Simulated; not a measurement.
```
Th Au
1.0
     7.80752    0.00000    0.00000
     0.00000    7.80752    0.00000
     0.00000    0.00000    5.26773
Th Au
8 4
Direct
  0.15724 0.65724 0.00000
  0.65724 0.15724 0.50000
  0.34276 0.15724 0.00000
  0.84276 0.65724 0.50000
  0.84276 0.34276 0.00000
  0.34276 0.84276 0.50000
  0.15724 0.34276 0.50000
  0.65724 0.84276 0.00000
  0.00000 0.00000 0.25000
  0.50000 0.50000 0.75000
  0.00000 0.00000 0.75000
  0.50000 0.50000 0.25000
```

Space group I4/mcm; changed on purpose from its base cell (shift of Th1 along [1 1 0], its symmetry partners moved alike: +0.000 A in the relaxed cell; c/a of the conventional cell at fixed volume 0.6747).

Theory: DFT PBEsol, scalar-relativistic, plane waves, PAW.

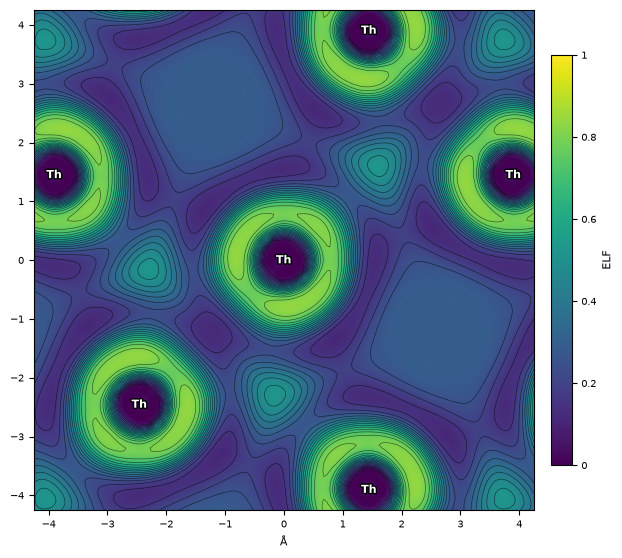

Th$_{2}$Au. Electron localisation function on the (001) plane of the conventional cell.

In a PAW calculation such maps are meaningful between the atoms, not at the nuclei.

Q: What does the map show?

A: The section cuts through Th sites. Th–Th (3.47 Å): the ELF is about 0.10 at the midpoint (no shared electron pair shows on this line). The features right at Th lie inside the PAW spheres, where the map follows smoothed inner orbitals and isn't to be read closely.

Q: Does the calculation make it a metal, or give it a gap?

A: It is metallic or semimetallic at this level of theory: no gap opens.

The PBEsol single point behind this (6 atoms in its input) needed 19 s (wall time) on 4 threads of Arm Neoverse V1, with a peak memory of 0.99 GiB. Command: `dft run input.yaml --threads 4 --pin off --max-ram 10240MiB --backend cpu --events-out ev --progress --plain --runs-dir out`. The host was shared, and the program was a development build.
